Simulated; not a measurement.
# C3H8AlN: one molecule under many settings, part 2 of 2

Gaussian basis; the settings change from run to run. The steps go on from the part before.

## Step 7: CAM-B3LYP/pcseg-2

Options: unrestricted orbitals, a grid of angular degree 47, D3(BJ) dispersion.

The input, in.yaml:

```yaml
crystal:
  periodic: [false, false, false]
  atoms:
    - {symbol: C, position_ang: [-1.128657, 0.380002, 1.320795]}
    - {symbol: C, position_ang: [0.375813, 0.140507, 1.129799]}
    - {symbol: Al, position_ang: [0.762527, -1.102858, -0.336537]}
    - {symbol: C, position_ang: [0.569623, -0.346281, -2.163254]}
    - {symbol: N, position_ang: [0.301113, 0.885201, -2.371981]}
    - {symbol: H, position_ang: [-1.329435, 1.084973, 2.132812]}
    - {symbol: H, position_ang: [-1.660444, -0.544244, 1.565734]}
    - {symbol: H, position_ang: [-1.596684, 0.787582, 0.419915]}
    - {symbol: H, position_ang: [0.809615, -0.246156, 2.058185]}
    - {symbol: H, position_ang: [0.877710, 1.098707, 0.946557]}
    - {symbol: H, position_ang: [1.150562, -2.629893, -0.115452]}
    - {symbol: H, position_ang: [0.680830, -0.939268, -3.082363]}
    - {symbol: H, position_ang: [0.207927, 1.397028, -1.489412]}
basis:
  gaussian: {orbitals: pcseg-2, final_grid: {core_spheres: 20, valence_spheres: 16, degree: 47}}
magnetization: {spin_polarized: true, initial_magnetization: 0}
hamiltonian: {xc: {name: CAM-B3LYP}, dispersion: d3bj}
output: {forces: true}
```

Command:

```sh
dft run in.yaml --threads 4 --pin off --events-out ev --progress --plain --max-ram 10444MiB
```

Output, cut to the lines that bear on the results:

```text
Functional definition: CAM-B3LYP
  name "CAM-B3LYP"
  cite "Yanai, Tew & Handy, Chem. Phys. Lett. 393, 51 (2004) doi:10.1016/j.cplett.2004.06.011"
  cite "Iikura, Tsuneda, Yanai & Hirao, J. Chem. Phys. 115, 3540 (2001) doi:10.1063/1.1383587"
  cite "Becke, Phys. Rev. A 38, 3098 (1988) doi:10.1103/PhysRevA.38.3098"
  cite "Lee, Yang & Parr, Phys. Rev. B 37, 785 (1988) doi:10.1103/PhysRevB.37.785"
  cite "Vosko, Wilk & Nusair, Can. J. Phys. 58, 1200 (1980) doi:10.1139/p80-159"
[...]
  # Exact exchange under (alpha + beta erf(omega r))/r, Becke's under what is left of 1/r.
[...]
1311 factors; their error is unknown
376 factors; integrals over basis functions are off by at most 1.6e-5 eV
[...]
mean field -11327.08816054 eV, -416.2628121237 hartree, gradient 8.9e-5 eV, S^2 0.000000; 0 other end points of the search recorded, 0 dependent functions left out
[...]
Atom 3 at     0.569623    -0.346281    -2.163254 Å, force    -0.016966     0.060245    -0.051082 eV/Å
Atom 4 at     0.301113     0.885201    -2.371981 Å, force     0.036111    -0.137551     0.177902 eV/Å
Atom 5 at    -1.329435     1.084973     2.132812 Å, force     0.016913    -0.074016    -0.085635 eV/Å
Atom 6 at    -1.660444    -0.544244     1.565734 Å, force     0.048059     0.083948    -0.019020 eV/Å
Atom 7 at    -1.596684     0.787582     0.419915 Å, force     0.043512    -0.031979     0.087111 eV/Å
Atom 8 at     0.809615    -0.246156     2.058185 Å, force    -0.049653     0.045888    -0.082482 eV/Å
Atom 9 at     0.877710     1.098707     0.946557 Å, force    -0.056613    -0.087710     0.023089 eV/Å
Atom 10 at     1.150562    -2.629893    -0.115452 Å, force    -0.040290     0.163845    -0.036730 eV/Å
Atom 11 at     0.680830    -0.939268    -3.082363 Å, force    -0.011349     0.063808     0.113021 eV/Å
Atom 12 at     0.207927     1.397028    -1.489412 Å, force     0.000967    -0.026562    -0.134191 eV/Å
Dipole moment:     0.047945    -0.167512     0.439180 e Å
```

Run time: 3.8 s. Hardware: 4 threads of AMD EPYC 9R45, shared host; peak memory 1.1 GiB.

Largest force 0.228 eV/Å, dipole 2.27 D, ⟨S²⟩ 0.000.

## Step 8: B2GP-PLYP/def2-TZVP

Set apart from the defaults: the search for lower states set to light.

in.yaml: that of step 7 with these lines changed.

```diff
@@ -17,5 +17,4 @@
 basis:
-  gaussian: {orbitals: pcseg-2, final_grid: {core_spheres: 20, valence_spheres: 16, degree: 47}}
-magnetization: {spin_polarized: true, initial_magnetization: 0}
-hamiltonian: {xc: {name: CAM-B3LYP}, dispersion: d3bj}
-output: {forces: true}
+  gaussian: {orbitals: def2-TZVP}
+hamiltonian: {xc: {name: B2GP-PLYP}}
+scf: {lower_state_search: light}
```

Same command.

Output, cut to the lines that bear on the results:

```text
Functional definition: B2GP-PLYP
  name "B2GP-PLYP"
  cite "Karton, Tarnopolsky, Lamère, Schatz & Martin, J. Phys. Chem. A 112, 12868 (2008) doi:10.1021/jp801805p"
  cite "Becke, Phys. Rev. A 38, 3098 (1988) doi:10.1103/PhysRevA.38.3098"
  cite "Lee, Yang & Parr, Phys. Rev. B 37, 785 (1988) doi:10.1103/PhysRevB.37.785"
[...]
1411 factors; integrals over basis functions are off by at most 1.2e-3 eV
[...]
mean field -11310.83615604 eV, -415.6655619744 hartree, gradient 5.8e-6 eV, S^2 0.000000; 0 other end points of the search recorded, 0 dependent functions left out
9 core orbitals not correlated: weight in the atoms' cores, before any rotation towards them, 1.000 or more for the frozen orbitals, at most 0.000 for the correlated occupied ones
reference -11310.83629846 eV, -415.6655672081 hartree; 14, 14 occupied and 186, 186 virtual orbitals, 1411 factors
second order -24.26790053 eV of doubles, -0.00000000 eV of singles
Total energy: -11319.57274265 eV, -415.9866256102 hartree
```

Wall time 1.5 s (4 threads of AMD EPYC 9R45, shared host); peak memory 0.51 GiB.

## Step 9: PBE0-DH/aug-cc-pVDZ

in.yaml: that of step 8 with these lines changed.

```diff
@@ -17,4 +17,4 @@
 basis:
-  gaussian: {orbitals: def2-TZVP}
-hamiltonian: {xc: {name: B2GP-PLYP}}
-scf: {lower_state_search: light}
+  gaussian: {orbitals: aug-cc-pVDZ}
+hamiltonian: {xc: {name: PBE0-DH}}
+output: {forces: true}
```

The command is unchanged.

Output, cut to the lines that bear on the results:

```text
Functional definition: PBE0-DH
  name "PBE0-DH"
  cite "Brémond & Adamo, J. Chem. Phys. 135, 024106 (2011) doi:10.1063/1.3604569"
  cite "Perdew, Burke & Ernzerhof, Phys. Rev. Lett. 77, 3865 (1996) doi:10.1103/PhysRevLett.77.3865"
[...]
1887 factors; integrals over basis functions are off by at most 7.8e-4 eV
[...]
mean field -11315.17919696 eV, -415.8251657845 hartree, gradient 4.8e-6 eV, S^2 0.000000; 0 other end points of the search recorded, 0 dependent functions left out
9 core orbitals not correlated: weight in the atoms' cores, before any rotation towards them, 1.000 or more for the frozen orbitals, at most 0.000 for the correlated occupied ones
reference -11315.17923853 eV, -415.8251673118 hartree; 14, 14 occupied and 168, 168 virtual orbitals, 1887 factors
second order -23.05240995 eV of doubles, -0.00000000 eV of singles
[...]
Atom 3 at     0.569623    -0.346281    -2.163254 Å, force     0.077667    -0.347875     0.025342 eV/Å
Atom 4 at     0.301113     0.885201    -2.371981 Å, force    -0.100571     0.473744    -0.087800 eV/Å
Atom 5 at    -1.329435     1.084973     2.132812 Å, force    -0.012630     0.067066     0.079244 eV/Å
Atom 6 at    -1.660444    -0.544244     1.565734 Å, force    -0.049029    -0.099616     0.027923 eV/Å
Atom 7 at    -1.596684     0.787582     0.419915 Å, force    -0.041345     0.045549    -0.095515 eV/Å
Atom 8 at     0.809615    -0.246156     2.058185 Å, force     0.034462    -0.037223     0.111063 eV/Å
Atom 9 at     0.877710     1.098707     0.946557 Å, force     0.046031     0.120749    -0.023728 eV/Å
Atom 10 at     1.150562    -2.629893    -0.115452 Å, force     0.008002    -0.017787    -0.006480 eV/Å
Atom 11 at     0.680830    -0.939268    -3.082363 Å, force     0.009586    -0.048875    -0.085945 eV/Å
Atom 12 at     0.207927     1.397028    -1.489412 Å, force     0.007400    -0.033288    -0.010828 eV/Å
Dipole moment:     0.039153    -0.152223     0.424719 e Å
```

Wall time 4.2 s (4 threads of AMD EPYC 9R45, shared host); peak memory 0.74 GiB.

Largest force 0.492 eV/Å, dipole 2.18 D.

## Step 10: B2PLYP/pcseg-2

Options: atoms shaken by 0.15 Å, the search for lower states set to off.

The input, in.yaml:

```yaml
crystal:
  periodic: [false, false, false]
  atoms:
    - {symbol: C, position_ang: [-0.995602, 0.201112, 1.470218]}
    - {symbol: C, position_ang: [0.268246, 0.132528, 1.333670]}
    - {symbol: Al, position_ang: [0.698750, -0.866536, -0.524954]}
    - {symbol: C, position_ang: [0.622284, -0.170487, -2.029749]}
    - {symbol: N, position_ang: [0.051191, 1.020988, -2.382670]}
    - {symbol: H, position_ang: [-1.244913, 1.011087, 2.175983]}
    - {symbol: H, position_ang: [-1.804564, -0.644873, 1.663959]}
    - {symbol: H, position_ang: [-1.423847, 0.554052, 0.473078]}
    - {symbol: H, position_ang: [0.802225, -0.310975, 1.909506]}
    - {symbol: H, position_ang: [1.077775, 1.063243, 0.965757]}
    - {symbol: H, position_ang: [1.380759, -2.915284, 0.250039]}
    - {symbol: H, position_ang: [0.607974, -0.811306, -2.813032]}
    - {symbol: H, position_ang: [0.414927, 1.406384, -1.382482]}
basis:
  gaussian: {orbitals: pcseg-2}
hamiltonian: {xc: {name: B2PLYP}}
scf: {lower_state_search: off}
output: {forces: true}
```

Launched as before.

Output, cut to the lines that bear on the results:

```text
Functional definition: B2PLYP
  name "B2PLYP"
  cite "Grimme, J. Chem. Phys. 124, 034108 (2006) doi:10.1063/1.2148954"
  cite "Becke, Phys. Rev. A 38, 3098 (1988) doi:10.1103/PhysRevA.38.3098"
  cite "Lee, Yang & Parr, Phys. Rev. B 37, 785 (1988) doi:10.1103/PhysRevB.37.785"
[...]
1542 factors; integrals over basis functions are off by at most 1.1e-3 eV
[...]
mean field -11306.89402911 eV, -415.5206914819 hartree, gradient 4.1e-6 eV, S^2 0.000000; 0 other end points of the search recorded, 0 dependent functions left out
9 core orbitals not correlated: weight in the atoms' cores, before any rotation towards them, 1.000 or more for the frozen orbitals, at most 0.000 for the correlated occupied ones
reference -11306.89424228 eV, -415.5206993155 hartree; 14, 14 occupied and 243, 243 virtual orbitals, 1542 factors
second order -27.32812943 eV of doubles, -0.00000000 eV of singles
[...]
Atom 4 at     0.051191     1.020988    -2.382670 Å, force     3.488218    -1.443563     4.903350 eV/Å
Atom 5 at    -1.244913     1.011087     2.175983 Å, force    -0.886792    -0.227820     0.172275 eV/Å
Atom 6 at    -1.804564    -0.644873     1.663959 Å, force     2.513894     0.928226     0.031686 eV/Å
Atom 7 at    -1.423847     0.554052     0.473078 Å, force    -0.284424     0.156944     1.225660 eV/Å
Atom 8 at     0.802225    -0.310975     1.909506 Å, force     6.249547    -5.279709     7.313800 eV/Å
Atom 9 at     1.077775     1.063243     0.965757 Å, force    -2.924743    -1.504048     1.223150 eV/Å
Atom 10 at     1.380759    -2.915284     0.250039 Å, force    -0.741526     2.077485    -1.292946 eV/Å
Atom 11 at     0.607974    -0.811306    -2.813032 Å, force    -0.102705    -2.274849    -2.839520 eV/Å
Atom 12 at     0.414927     1.406384    -1.382482 Å, force    -2.157207     1.057199    -2.634674 eV/Å
Dipole moment:    -0.020686     0.219012    -0.091844 e Å
Checks for a lower state left out: starts, cluster_reference, orbital_swaps, neighbouring_geometries, increment
```

It took 5.5 s on 4 threads of AMD EPYC 9R45, shared host; peak memory 0.87 GiB.

Largest force 14.797 eV/Å, dipole 1.15 D.

## Step 11: All runs side by side

| level | charge | multiplicity | geometry | functions | energy (eV) | time |
| --- | --- | --- | --- | --- | --- | --- |
| B2PLYP/cc-pVDZ | 0 | 1 | relaxed | 114 | -11318.706 | 2.5 s |
| SPW92/def2-SVP | 0 | 1 | relaxed | 114 | -11249.619 | 0.5 s |
| r2SCANh/6-31G | 1 | 2 | relaxed | 65 | -11312.339 | 3.1 s |
| wB97X-V/ANO-RCC-VTZP | 0 | 1 | relaxed | 266 | -11341.233 | 44 s |
| LC-wPBE/aug-cc-pVDZ | 0 | 1 | relaxed | 191 | -11322.383 | 1.6 s |
| CAM-B3LYP/pcseg-2 | 0 | 1 | relaxed | 266 | -11327.301 | 3.8 s |
| B2GP-PLYP/def2-TZVP | 0 | 1 | relaxed | 209 | -11319.573 | 1.5 s |
| PBE0-DH/aug-cc-pVDZ | 0 | 1 | relaxed | 191 | -11318.061 | 4.2 s |
| B2PLYP/pcseg-2 | 0 | 1 | shaken | 266 | -11314.273 | 5.5 s |

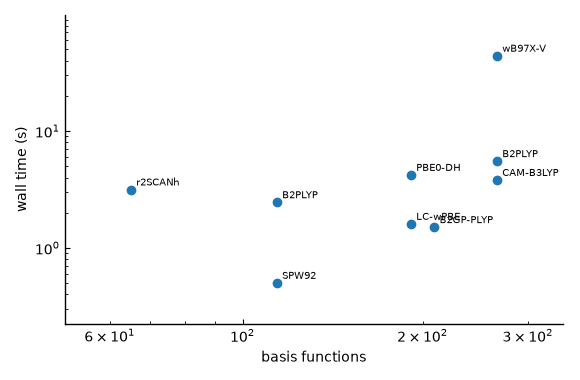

Wall time against the number of basis functions (shared host).

## Step 12: Outcome

What follows sums up all 2 parts.

| quantity | value |
| --- | --- |
| runs | 9 |
| quickest | SPW92/def2-SVP, 0.5 s |
| slowest | wB97X-V/ANO-RCC-VTZP, 44 s |
| spread of total energies, same state and geometry | 91.6 eV |
| dipole, same state and geometry | 1.87 to 2.28 D |

In words: Run time spans a factor of 88, from SPW92/def2-SVP to wB97X-V/ANO-RCC-VTZP. The jobs differ in tasks and options as well as level. The totals spread over 92 eV; they can't be compared across methods or bases. Some of these runs are scalar-relativistic and others not, which shifts the totals of all-electron atoms past neon by several eV an atom and more; core potentials, where a basis has them, take the core out of the total altogether. At the PBE0-D4/def2-TZVP geometry and in the same state, the sound runs without point charges leave forces up to 1.21 eV/Å (B2PLYP/cc-pVDZ), against 14.8 eV/Å where the atoms were moved. At that geometry and state the dipole changes by 22 % between the lowest and highest value.
